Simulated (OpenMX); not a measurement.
System: Al.

```yaml
crystal:
  lattice:
    - [4.04961, 0.00000, 0.00000]
    - [0.00000, 4.04961, 0.00000]
    - [0.00000, 0.00000, 4.04961]
  atoms:
    - { symbol: Al, position: [0.00000, 0.00000, 0.00000] }
    - { symbol: Al, position: [0.50000, 0.50000, 0.00000] }
    - { symbol: Al, position: [0.50000, 0.00000, 0.50000] }
    - { symbol: Al, position: [0.00000, 0.50000, 0.50000] }
```

Space group Fm-3m.

These are results of OpenMX Kohn-Sham DFT of a periodic cell, LDA, spin-orbit coupling, OpenMX 2013 LDA set in OpenMX 3.8.5, not measurements.

What will maps of the valence pseudo-density show?

Answer. Al–Al (2.86 Å): ρ at the midpoint is about 0.2 e/Å³.

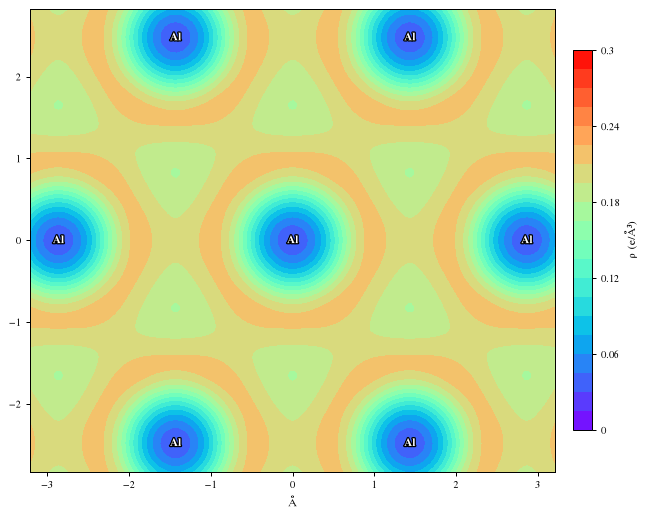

Computed valence pseudo-density on the (111) plane of the conventional cell. 

In a pseudopotential calculation such maps are meaningful between the atoms, not at the nuclei.

Timing: the OpenMX run behind this took 90 s of wall time on one thread of Intel Xeon Platinum 8488C (Sapphire Rapids). Command: `openmx Al.dat -nt 1 > Al.std`. The host was shared with other jobs.
